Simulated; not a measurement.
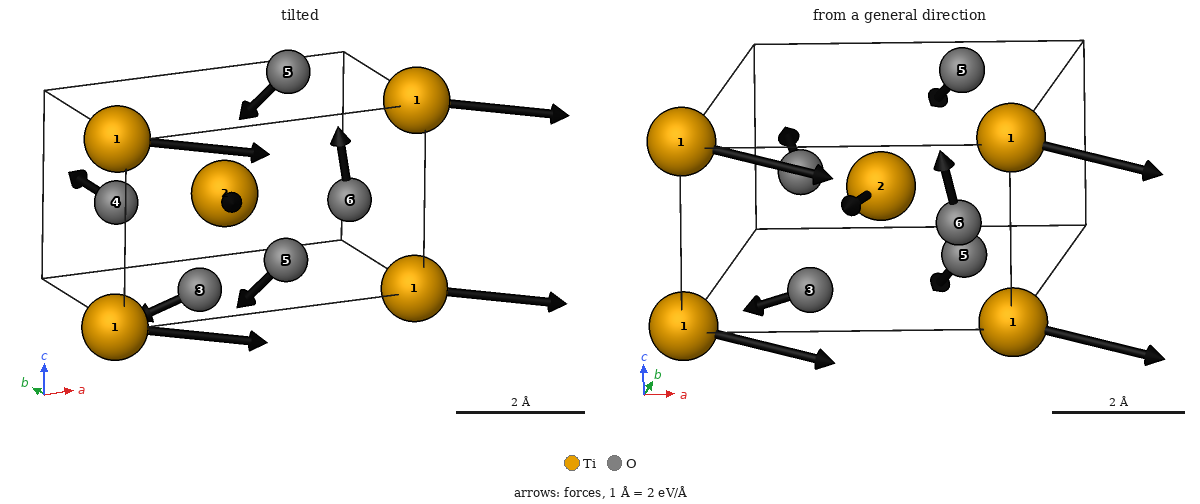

The figure gives a spheres-only picture of the atoms, viewed slightly off an axis and from a general direction. The simulation cell is drawn as a box. The arrows are the computed forces on the atoms.

System: TiO2. Electronic-structure method: DFT PBE, scalar-relativistic, plane waves, PAW. Parameters: cutoff 420 eV, a 6×6×10 mesh of k-points, Gaussian smearing of 0.05 eV, no spin polarisation.

> Is the structure at rest?

No. The atoms still feel forces of up to about 3.9 eV/Å, far above a usual threshold of 0.01 to 0.03 eV/Å.

> Which atom has the biggest force on it?

Ti1, about 3.9 eV/Å.

> Average the force magnitudes by element.

Mean magnitudes: about Ti 2.9 eV/Å, O 1.8 eV/Å.

The model was built from a structure as deposited in the Crystallography Open Database. The cell was then strained or its atoms displaced on purpose. It was the input of a calculation with the program.

Cost: the PBE single point behind this (6 atoms in its input) needed 59 s on one thread of AMD EPYC 7R43 (Zen 3), with a peak memory of 0.59 GiB. The host was shared, so the time is rough. The program was a development build.
